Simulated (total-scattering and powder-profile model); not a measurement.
# Peak widths in the powder pattern of CsPbBr₃: size and strain

CsPbBr₃, cubic, space group Pm3̄m (No. 221), a = 5.870 Å. The lines were simulated for neutrons of 1.594 Å with everything equal but the crystallites: large ones, ones of 50 nm and 8 nm, and ones with a microstrain of 0.2 %. The left panel shows the shape that the simulation gives one line, without its neighbours; the right one shows the widths of all lines.

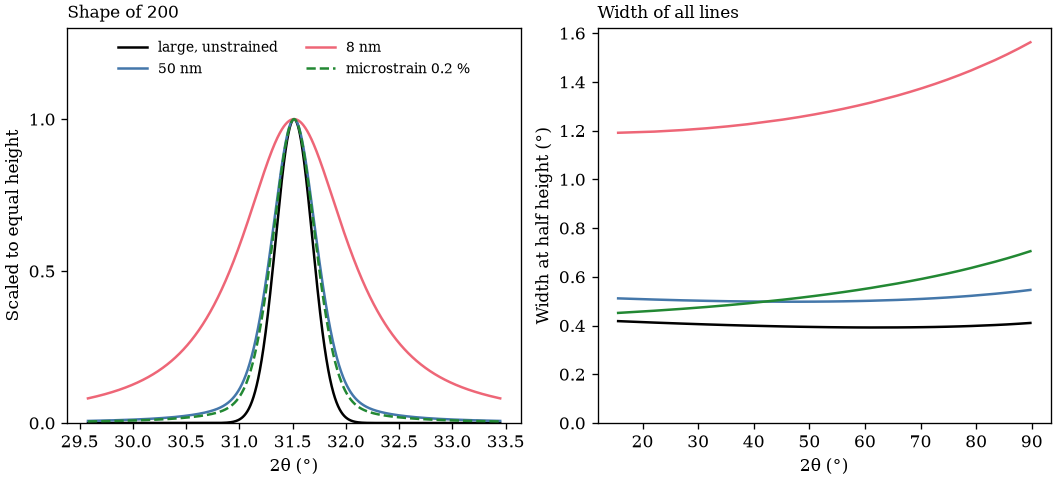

(200) at 31.5° is 0.405° wide for large, unstrained crystallites, which is the instrument's share, and 1.210° for crystallites of 8 nm. Scherrer's formula D = 0.9λ/(β cos θ), with the difference of 0.805° as β, gives 10.6 nm against the 8 nm put in; the two widths don't simply add, since the instrument's part is Gaussian and that of the size Lorentzian. Microstrain, a spread of the lattice constants, broadens lines by 4ε tan θ and so acts most at high angles (0.452° to 0.705° wide over this range at 0.2 %), while the size broadens them by 1/cos θ, nearly evenly at low angles. That difference tells the two apart.
